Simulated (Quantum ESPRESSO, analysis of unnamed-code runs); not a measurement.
## AlN (P6_3mc):B_Al (0), modes by finite differences (Quantum ESPRESSO)

Aim: the highest vibrational modes at B_Al in AlN (P6_3mc), charge 0, from forces under small displacements. Model: a cell of 72 host atoms with 1 Al taken out and 1 B put in.

Main program and level: Quantum ESPRESSO 7.5; Quantum ESPRESSO plane-wave DFT, LDA, GBRV 1.5 LDA potentials; relaxation and finite-displacement force constants of a defect supercell.

## Step 1: The structure

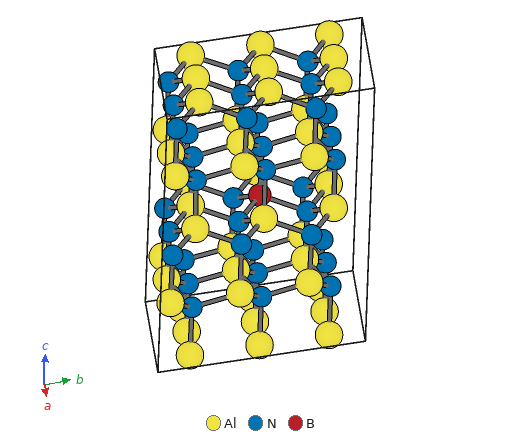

The cell as given, slightly off an axis (aluminium yellow, nitrogen blue, boron red). Some periodic images of atoms are drawn too.

The cell holds 72 atoms: 35 Al, 36 N and 1 B. Cell: a = 9.277 Å, b = 9.277 Å, c = 9.906 Å, α = 90.0°, β = 90.0°, γ = 120.0°. It derives from AlN. Nearest the centre at fractional (0.444, 0.556, 0.500): B34 at 0.03 Å, N35 at 1.87 Å, N40 at 1.89 Å, N43 at 1.90 Å, N11 at 1.91 Å, Al13 at 3.04 Å, Al41 at 3.05 Å, Al45 at 3.05 Å.

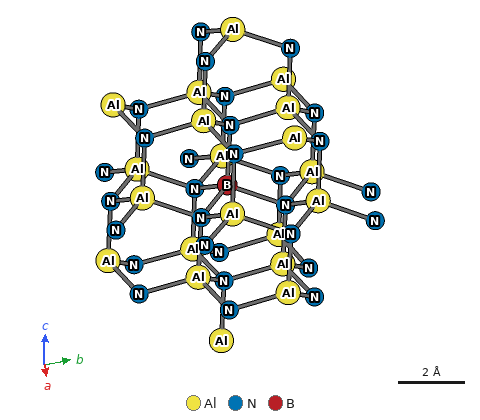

The atoms within 5 Å of the centre.

The host's cell was relaxed beforehand at this level; the supercell's shortest repeat is 9.3 Å, and it is sampled at the zone centre.

## Step 2: Relaxation

Harmonic modes want a structure without forces; the start is slightly displaced and has no symmetry.

Contents of pw.in:

```
&CONTROL
  calculation = 'relax'
  prefix = 'pwscf'
  outdir = './tmp'
  pseudo_dir = './pseudo'
  tprnfor = .true.
  disk_io = 'low'
  nstep = 90
  forc_conv_thr = 0.00047
  etot_conv_thr = 0.0001
/
&SYSTEM
  ibrav = 0
  nat = 72
  ntyp = 3
  ecutwfc = 45
  ecutrho = 360
  nbnd = 152
  occupations = 'smearing'
  smearing = 'fd'
  degauss = 0.00073499
  nosym = .true.
/
&ELECTRONS
  conv_thr = 7d-08
  electron_maxstep = 100
  mixing_beta = 0.5
/
&IONS
  ion_dynamics = 'bfgs'
/
ATOMIC_SPECIES
Al    26.9815 al_lda_v1.uspp.F.UPF
N     14.0070 n_lda_v1.2.uspp.F.UPF
B     10.8100 b_lda_v1.4.uspp.F.UPF
CELL_PARAMETERS angstrom
   9.2774095709   -0.0000000020    0.0000000000
  -4.6387049355    8.0344724540    0.0000000000
   0.0000000000    0.0000000000    9.9064715423
ATOMIC_POSITIONS crystal
Al     0.2225030846    0.1116688545    0.2491642411
Al     0.1092467488    0.2213733734    0.4980778168
N      0.2235705263    0.1136132318    0.4396753896
N      0.1105651638    0.2231367365    0.1909610545
[... 3 atom lines left out ...]
N      0.1095478745    0.2198559576    0.6908314080
Al     0.2223011674    0.4440954516    0.2457685489
Al     0.1101948603    0.5554650076    0.4997508982
N      0.2193022810    0.4435524994    0.4389390338
[... 1 atom line left out ...]
Al     0.2229951994    0.4460955596    0.7486956647
[... 2 atom lines left out ...]
N      0.1094118536    0.5571599856    0.6906013912
[... 2 atom lines left out ...]
N      0.2225544761    0.7790527395    0.4403199519
[... 1 atom line left out ...]
Al     0.2221181768    0.7769128022    0.7497720351
[... 4 atom lines left out ...]
Al     0.4452536463    0.2216113305    0.4990212466
[... 1 atom line left out ...]
N      0.4442825776    0.2228804913    0.1902378039
[... 3 atom lines left out ...]
N      0.4461405131    0.2222121426    0.6913040051
Al     0.5537920190    0.4450916794    0.2470231160
B      0.4408694388    0.5549871120    0.4982166942
N      0.5579162323    0.4486353034    0.4391613065
N      0.4436273722    0.5559390366    0.1911671718
Al     0.5550781066    0.4440599806    0.7506429726
[... 2 atom lines left out ...]
N      0.4439646755    0.5573703616    0.6907125184
Al     0.5551482384    0.7766743532    0.2493997356
Al     0.4401582824    0.8867766030    0.5001287282
N      0.5529043144    0.7793583568    0.4377767975
N      0.4448787088    0.8873103849    0.1916001884
Al     0.5543326816    0.7749085747    0.7514707433
[... 2 atom lines left out ...]
N      0.4435188939    0.8887933198    0.6892194909
[... 9 atom lines left out ...]
Al     0.7780096636    0.5545487127    0.4993629515
[... 1 atom line left out ...]
N      0.7772301513    0.5561001108    0.1903695057
[... 3 atom lines left out ...]
N      0.7755765403    0.5529754830    0.6918584118
Al     0.8903201232    0.7775150804    0.2503998299
Al     0.7798171298    0.8904406741    0.5009744537
N      0.8895664268    0.7806061633    0.4385331264
N      0.7796321115    0.8898110391    0.1917434705
[... 3 atom lines left out ...]
N      0.7746083455    0.8893729896    0.6904878773
K_POINTS gamma
```

Command:

```sh
$ OMP_NUM_THREADS=1 mpirun -n 4 pw.x -in pw.in > pw.out
```

Log:

```text
[shortened: banners, details of potentials and solvers, and blank lines are left out]
     gamma-point specific algorithms are used
     one sub-group per band group will be used
     scalapack distributed-memory algorithm (size of sub-group:  2*  2 procs)
     bravais-lattice index     =            0
     lattice parameter (alat)  =      17.5318  a.u.
     unit-cell volume          =    4983.1010 (a.u.)^3
     number of atoms/cell      =           72
     number of atomic types    =            3
     number of electrons       =       288.00
     number of Kohn-Sham states=          152
     kinetic-energy cutoff     =      45.0000  Ry
     charge density cutoff     =     360.0000  Ry
     scf convergence threshold =      7.0E-08
     mixing beta               =       0.5000
     number of iterations used =            8  plain     mixing
     energy convergence thresh.=      1.0E-04
     force convergence thresh. =      4.7E-04
     Exchange-correlation=  SLA  PZ   NOGX NOGC
                           (   1   1   0   0   0   0   0)
     nstep                     =           90
     crystal axes: (cart. coord. in units of alat)
               a(1) = (   1.000000  -0.000000   0.000000 )
               a(2) = (  -0.500000   0.866025   0.000000 )
               a(3) = (   0.000000   0.000000   1.067806 )
     PseudoPot. # 1 for Al read from file:
     al_lda_v1.uspp.F.UPF
     Pseudo is Ultrasoft + core correction, Zval =  3.0
[...]
PseudoPot. # 2 for N  read from file:
     n_lda_v1.2.uspp.F.UPF
     Pseudo is Ultrasoft + core correction, Zval =  5.0
     PseudoPot. # 3 for B  read from file:
     b_lda_v1.4.uspp.F.UPF
     Pseudo is Ultrasoft + core correction, Zval =  3.0
     atomic species   valence    mass     pseudopotential
     Al                3.00    26.98150     Al( 1.00)
     N                 5.00    14.00700     N ( 1.00)
     B                 3.00    10.81000     B ( 1.00)
     No symmetry found
     site n.     atom                  positions (alat units)
         1        Al     tau(   1) = (   0.1666687   0.0967081   0.2660590  )
         2        Al     tau(   2) = (  -0.0014399   0.1917150   0.5318504  )
         3        N      tau(   3) = (   0.1667639   0.0983919   0.4694879  )
         4        N      tau(   4) = (  -0.0010032   0.1932421   0.2039093  )
[...]
number of k points=     1  Fermi-Dirac smearing, width (Ry)=  0.0007
                       cart. coord. in units 2pi/alat
        k(    1) = (   0.0000000   0.0000000   0.0000000), wk =   2.0000000
     Dense  grid:   287232 G-vectors     FFT dimensions: ( 108, 108, 120)
     Smooth grid:   101602 G-vectors     FFT dimensions: (  75,  75,  80)
     starting charge     287.9228, renormalised to     288.0000
     Self-consistent Calculation
     iteration #  1     ecut=    45.00 Ry     beta= 0.50
     total energy              =    -965.25529363 Ry
     estimated scf accuracy    <      22.30167183 Ry
     iteration #  2     ecut=    45.00 Ry     beta= 0.50
     total energy              =    -971.83717190 Ry
     estimated scf accuracy    <       2.29119770 Ry
     iteration #  3     ecut=    45.00 Ry     beta= 0.50
     total energy              =    -971.92776383 Ry
     estimated scf accuracy    <       0.23804560 Ry
[...]
[... 73 further cycles ...]
[...]
estimated scf accuracy    <       0.00000004 Ry
     iteration #  5     ecut=    45.00 Ry     beta= 0.50
     total energy              =    -972.15788086 Ry
     estimated scf accuracy    <          6.0E-09 Ry
     iteration #  6     ecut=    45.00 Ry     beta= 0.50
     total energy              =    -972.15788086 Ry
     estimated scf accuracy    <          7.1E-10 Ry
     iteration #  7     ecut=    45.00 Ry     beta= 0.50
     End of self-consistent calculation
          k = 0.0000 0.0000 0.0000 ( 12749 PWs)   bands (ev):
    -8.2339  -7.4118  -7.2442  -7.0464  -6.8737  -6.8736  -6.8694  -6.8212
    -6.8209  -6.3803  -6.1770  -6.1763  -6.1711  -6.1709  -6.1699  -6.1615
    -6.1574  -6.1569  -6.1451  -6.0809  -6.0804  -5.8765  -5.5177  -5.4977
    -5.4795  -5.4791  -5.4652  -5.4402  -5.4248  -5.4246  -5.3257  -5.3142
[...]
the Fermi energy is     7.5653 ev
!    total energy              =    -972.15788086 Ry
     estimated scf accuracy    <          5.1E-11 Ry
     smearing contrib. (-TS)   =       0.00000000 Ry
     internal energy E=F+TS    =    -972.15788086 Ry
     The total energy is F=E-TS. E is the sum of the following terms:
     one-electron contribution =     -39.07910786 Ry
     hartree contribution      =     204.03372973 Ry
     xc contribution           =    -351.20781544 Ry
     ewald contribution        =    -785.90468730 Ry
     convergence has been achieved in   7 iterations
     Forces acting on atoms (cartesian axes, Ry/au):
     atom    1 type  1   force =    -0.00002901   -0.00053773   -0.00010974
     atom    2 type  1   force =     0.00035796    0.00036893   -0.00025489
     atom    3 type  2   force =     0.00007916   -0.00008673   -0.00013575
     atom    4 type  2   force =     0.00004940    0.00014486    0.00003345
[...]
Total force =     0.003229     Total SCF correction =     0.000013
     Energy error            =      2.5E-05 Ry
     Gradient error          =      8.1E-04 Ry/Bohr
     number of scf cycles    =  12
     number of bfgs steps    =  11
     energy             old  =    -972.1578557562 Ry
     energy             new  =    -972.1578808616 Ry
     CASE: energy            _new < energy            _old
     new trust radius        =       0.0018736167 bohr
     new conv_thr            =       0.0000000007 Ry
ATOMIC_POSITIONS (crystal)
Al               0.2220657814        0.1116436020        0.2490954826
Al               0.1157370997        0.2257794842        0.4994224576
N                0.2214292688        0.1106643576        0.4400557780
N                0.1118087403        0.2247757027        0.1922492694
[...]
Self-consistent Calculation
     iteration #  1     ecut=    45.00 Ry     beta= 0.50
     total energy              =    -972.15789330 Ry
     estimated scf accuracy    <       0.00000906 Ry
     iteration #  2     ecut=    45.00 Ry     beta= 0.50
     total energy              =    -972.15789485 Ry
     estimated scf accuracy    <       0.00000177 Ry
     iteration #  3     ecut=    45.00 Ry     beta= 0.50
     total energy              =    -972.15789513 Ry
     estimated scf accuracy    <       0.00000019 Ry
     iteration #  4     ecut=    45.00 Ry     beta= 0.50
     total energy              =    -972.15789515 Ry
     estimated scf accuracy    <       0.00000003 Ry
     iteration #  5     ecut=    45.00 Ry     beta= 0.50
     total energy              =    -972.15789516 Ry
     estimated scf accuracy    <          3.5E-09 Ry
     iteration #  6     ecut=    45.00 Ry     beta= 0.50
     End of self-consistent calculation
          k = 0.0000 0.0000 0.0000 ( 12749 PWs)   bands (ev):
    -8.2338  -7.4127  -7.2442  -7.0456  -6.8732  -6.8732  -6.8708  -6.8209
    -6.8206  -6.3804  -6.1760  -6.1756  -6.1722  -6.1710  -6.1710  -6.1621
    -6.1569  -6.1566  -6.1451  -6.0808  -6.0805  -5.8763  -5.5184  -5.4966
    -5.4794  -5.4793  -5.4661  -5.4397  -5.4248  -5.4247  -5.3258  -5.3138
[...]
the Fermi energy is     7.5651 ev
!    total energy              =    -972.15789516 Ry
     estimated scf accuracy    <          4.7E-10 Ry
     smearing contrib. (-TS)   =       0.00000000 Ry
     internal energy E=F+TS    =    -972.15789516 Ry
     The total energy is F=E-TS. E is the sum of the following terms:
     one-electron contribution =     -39.06767223 Ry
     hartree contribution      =     204.02791320 Ry
     xc contribution           =    -351.20784048 Ry
     ewald contribution        =    -785.91029564 Ry
     convergence has been achieved in   6 iterations
     Forces acting on atoms (cartesian axes, Ry/au):
     atom    1 type  1   force =    -0.00003954   -0.00021351    0.00000325
     atom    2 type  1   force =     0.00019091    0.00025123   -0.00013161
     atom    3 type  2   force =     0.00005311   -0.00005685   -0.00004216
     atom    4 type  2   force =     0.00007442    0.00015348    0.00011510
[...]
Total force =     0.001993     Total SCF correction =     0.000050
     Energy error            =      1.4E-05 Ry
     Gradient error          =      4.5E-04 Ry/Bohr
     bfgs converged in  13 scf cycles and  12 bfgs steps
     (criteria: energy <  1.0E-04 Ry, force <  4.7E-04 Ry/Bohr)
     End of BFGS Geometry Optimization
     Final energy             =    -972.1578951567 Ry
Begin final coordinates
ATOMIC_POSITIONS (crystal)
Al               0.2220657814        0.1116436020        0.2490954826
Al               0.1157370997        0.2257794842        0.4994224576
N                0.2214292688        0.1106643576        0.4400557780
N                0.1118087403        0.2247757027        0.1922492694
[...]
End final coordinates
   JOB DONE.
```

Wall time 3.2 min (4 MPI ranks of Arm Neoverse V2, shared host); peak memory 1.2 GiB.

Step by step:

| step | energy less that of the first step (eV) |
| --- | --- |
| 0 | 0.0000 |
| 1 | -0.9648 |
| 2 | -1.5943 |
| 3 | -1.9683 |
| 4 | -2.0240 |
| 5 | -2.0589 |
| 6 | -2.0844 |
| 7 | -2.0899 |
| 8 | -2.0945 |
| 9 | -2.0963 |
| 10 | -2.0970 |
| 11 | -2.0973 |
| 12 | -2.0975 |

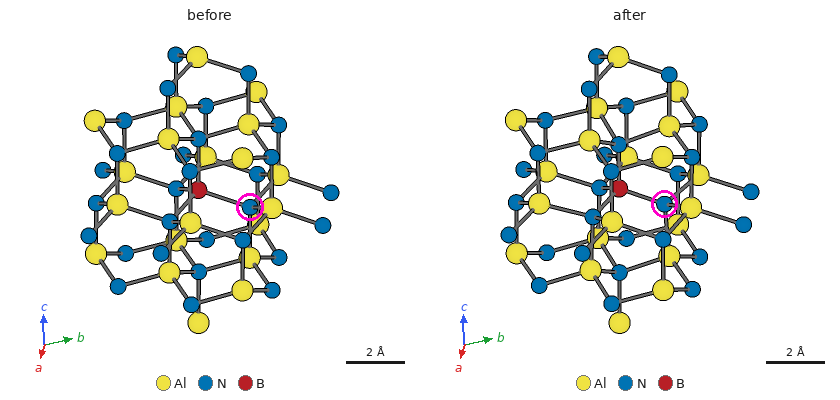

Before and after: the atoms that start within 5 Å of the centre. N43, which moves most, is ringed if it is among them.

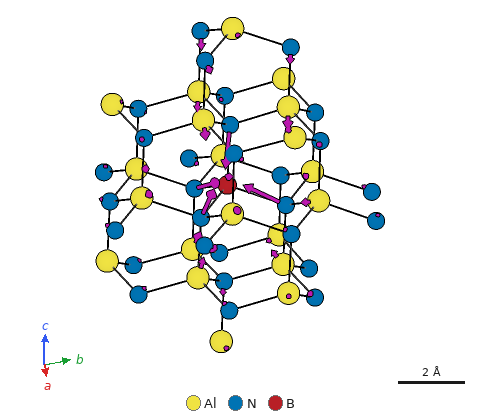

Displacements in the relaxation near the centre, exaggerated; the longest in the cell stands for 0.24 Å.

The atoms that moved most (Å):

| atom | dx | dy | dz | length |
| --- | --- | --- | --- | --- |
| N43 | 0.027 | -0.216 | 0.106 | 0.242 |
| N11 | 0.193 | 0.110 | 0.094 | 0.242 |
| N40 | 0.007 | -0.016 | -0.223 | 0.224 |
| N35 | -0.184 | 0.069 | 0.092 | 0.217 |
| Al45 | -0.007 | 0.001 | -0.089 | 0.090 |
| Al9 | 0.032 | 0.026 | 0.079 | 0.089 |
| Al37 | -0.020 | 0.013 | -0.081 | 0.085 |
| N15 | 0.026 | 0.005 | -0.068 | 0.073 |

From the first step to the last the energy fell by 2.098 eV, and the largest move was 0.24 Å (N43 and 1 other atom alike).

## Step 3: Displaced atoms

Forces at +u and −u give one row of force constants by a central difference; the threshold is tighter, since small differences of forces are read.

5 atoms, the light atom and those nearest to it (N11, B34, N35, N40 and N43) are moved by ±0.015 Å along x, y and z, one at a time: 30 runs. The first:

Contents of pw.in:

```
&CONTROL
  calculation = 'scf'
  prefix = 'pwscf'
  outdir = './tmp'
  pseudo_dir = './pseudo'
  tprnfor = .true.
  disk_io = 'low'
/
&SYSTEM
  ibrav = 0
  nat = 72
  ntyp = 3
  ecutwfc = 45
  ecutrho = 360
  nbnd = 152
  occupations = 'smearing'
  smearing = 'fd'
  degauss = 0.00073499
  nosym = .true.
/
&ELECTRONS
  conv_thr = 1d-09
  electron_maxstep = 100
  mixing_beta = 0.5
  startingpot = 'file'
  startingwfc = 'file'
/
ATOMIC_SPECIES
Al    26.9815 al_lda_v1.uspp.F.UPF
N     14.0070 n_lda_v1.2.uspp.F.UPF
B     10.8100 b_lda_v1.4.uspp.F.UPF
CELL_PARAMETERS angstrom
   9.2774095709   -0.0000000020    0.0000000000
  -4.6387049355    8.0344724540    0.0000000000
   0.0000000000    0.0000000000    9.9064715423
ATOMIC_POSITIONS crystal
Al     0.2220657814    0.1116436020    0.2490954826
Al     0.1157370997    0.2257794842    0.4994224576
[... 8 atom lines left out ...]
N      0.2485975647    0.4572353697    0.4484725679
[... 22 atom lines left out ...]
B      0.4438551693    0.5556052450    0.5030752379
N      0.5423640487    0.4572212189    0.4484539504
[... 1 atom line left out ...]
Al     0.5537140355    0.4456968984    0.7424239822
[... 2 atom lines left out ...]
N      0.4437915849    0.5554148394    0.6681856619
[... 2 atom lines left out ...]
N      0.5423639862    0.7525109743    0.4485156471
[... 28 atom lines left out ...]
N      0.7777297512    0.8887122868    0.6902017746
K_POINTS gamma
```

Log:

```text
[shortened: banners, details of potentials and solvers, and blank lines are left out]
[banner, memory and clock lines left out]
     gamma-point specific algorithms are used
     one sub-group per band group will be used
     bravais-lattice index     =            0
     lattice parameter (alat)  =      17.5318  a.u.
     unit-cell volume          =    4983.1010 (a.u.)^3
     number of atoms/cell      =           72
     number of atomic types    =            3
     number of electrons       =       288.00
     number of Kohn-Sham states=          152
     kinetic-energy cutoff     =      45.0000  Ry
     charge density cutoff     =     360.0000  Ry
     scf convergence threshold =      1.0E-09
     mixing beta               =       0.5000
     number of iterations used =            8  plain     mixing
     Exchange-correlation=  SLA  PZ   NOGX NOGC
                           (   1   1   0   0   0   0   0)
     crystal axes: (cart. coord. in units of alat)
[...]
The initial density is read from file :
     ./tmp/pwscf.save/charge-density
     Self-consistent Calculation
     iteration #  1     ecut=    45.00 Ry     beta= 0.50
     total energy              =    -972.15414330 Ry
     estimated scf accuracy    <       0.01591588 Ry
     iteration #  2     ecut=    45.00 Ry     beta= 0.50
[...]
total energy              =    -972.15775665 Ry
     estimated scf accuracy    <          2.7E-09 Ry
     iteration #  9     ecut=    45.00 Ry     beta= 0.50
[...]
k = 0.0000 0.0000 0.0000 ( 12749 PWs)   bands (ev):
    -8.2340  -7.4142  -7.2444  -7.0465  -6.8748  -6.8727  -6.8717  -6.8209
[...]
the Fermi energy is     7.5647 ev
!    total energy              =    -972.15775665 Ry
     estimated scf accuracy    <          9.7E-10 Ry
[...]
convergence has been achieved in   9 iterations
     Forces acting on atoms (cartesian axes, Ry/au):
     atom    1 type  1   force =     0.00006009   -0.00010940    0.00020758
[...]
Total force =     0.011733     Total SCF correction =     0.000055
```

The job ended after 17 s (4 MPI ranks; peak memory 0.69 GiB; 69 s of CPU time).

Force on B34 when it is itself moved (eV/Å):

| move | Fx | Fy | Fz |
| --- | --- | --- | --- |
| −x | 0.2445 | 0.0021 | 0.0038 |
| +x | -0.2377 | 0.0020 | 0.0037 |
| −y | 0.0034 | 0.2365 | 0.0038 |
| +y | 0.0033 | -0.2460 | 0.0037 |
| −z | 0.0034 | -0.0013 | 0.2669 |
| +z | 0.0033 | -0.0014 | -0.2764 |

The 30 runs took 9 min together.

## Step 4: The modes

The force constants among the moved atoms are symmetrised, corrected on the diagonal by the sum over all atoms, weighted by the masses and diagonalised.

Frequencies (cm⁻¹): 450, 458, 458, 553, 553, 553, 562, 562, 606, 638, 639, 695, 756, 756, 764.

The highest, neighbours within 1.3 cm⁻¹ together:

| mode (cm⁻¹) | modes | mostly on | share |
| --- | --- | --- | --- |
| 764 | 1 | B34 | 0.61 |
| 756 | 2 | B34 and 4 N | 1.00 |
| 695 | 1 | 4 N atoms | 0.99 |
| 638 | 2 | 4 N atoms | 0.99 |
| 606 | 1 | 4 N atoms | 0.88 |
| 562 | 2 | 4 N atoms | 0.77 |
| 553 | 3 | 4 N atoms | 0.99 |

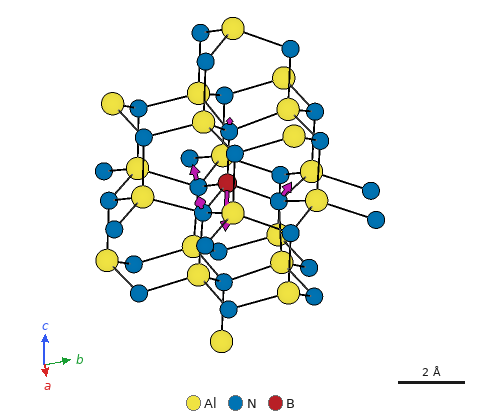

Displacements in the mode at 764 cm⁻¹; arrows are exaggerated.

With one mass changed (modes that lie mostly on that atom and can be followed):

| atom | new mass (u) | mode (cm⁻¹) | with the new mass (cm⁻¹) | old over new |
| --- | --- | --- | --- | --- |
| B34 | 10.013 | 764 | 783 | 0.976 |
| B34 | 10.013 | 756 | 771 | 0.981 |
| B34 | 10.013 | 756 | 771 | 0.981 |

## Step 5: Results

| Quantity | Value |
| --- | --- |
| atoms displaced | 5 |
| highest modes | 764, 756 (2 modes), 695, 638 (2 modes) cm⁻¹ |
| highest mode lies on | B34, share 0.61 |

What this shows: The highest mode lies at 764 cm⁻¹, with a share of 0.61 on B34. In the relaxed cell the nearest neighbours of B34 are N40 at 1.64 Å, N11 at 1.67 Å and N43 at 1.67 Å. A mass of 10.01 u on B34 moves the 764 cm⁻¹ mode to 783 cm⁻¹, a ratio of 0.976 against 0.962 for the atom alone on a fixed wall. The host's spectrum isn't part of this session; modes inside it are discrete here only because the other atoms are held. The runs told in this session's steps took 12 min of wall time together, on 4 MPI ranks. Limits: harmonic modes at zero temperature, one cell at the zone centre, and LDA's own bond lengths, which move frequencies by a few per cent; hydrogen in a bridge or a short hydrogen bond is strongly anharmonic, and modes on the outer displaced atoms depend on the cut.

[Logs are printed without paths, hosts, clocks, repeated set-up lines and the standing remarks that a program may print on its own settings, such as how far it seeks lower states.]

[Hosts, paths, dates, database ids (printed as entryN), source tags and the programs' standing remarks are cut or masked in the printed files.]
